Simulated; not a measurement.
# How the atoms of Sb vibrate

Antimony (Sb) in the trigonal space group R3̄m. Drawn are two of the zone-centre modes. The arrows give direction and relative size of each atom's displacement. Modes computed with PBE by linear response (a plane-wave cutoff of 420 eV and 15 × 15 × 15 k-points), at the computed lattice constants.

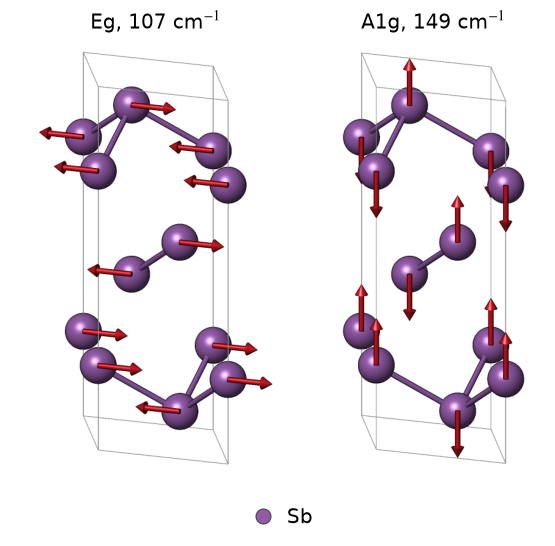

- The Eg mode at 107 cm⁻¹ is twofold, so the motion can also point elsewhere.
- The A1g mode at 149 cm⁻¹.

Cost of the run (DFPT phonons, PBE, Sb, 2 atoms, k-mesh 15×15×15, cutoff 420 eV): 34 s of wall time on 8 threads of Intel Xeon 6975P-C (Granite Rapids), shared host.
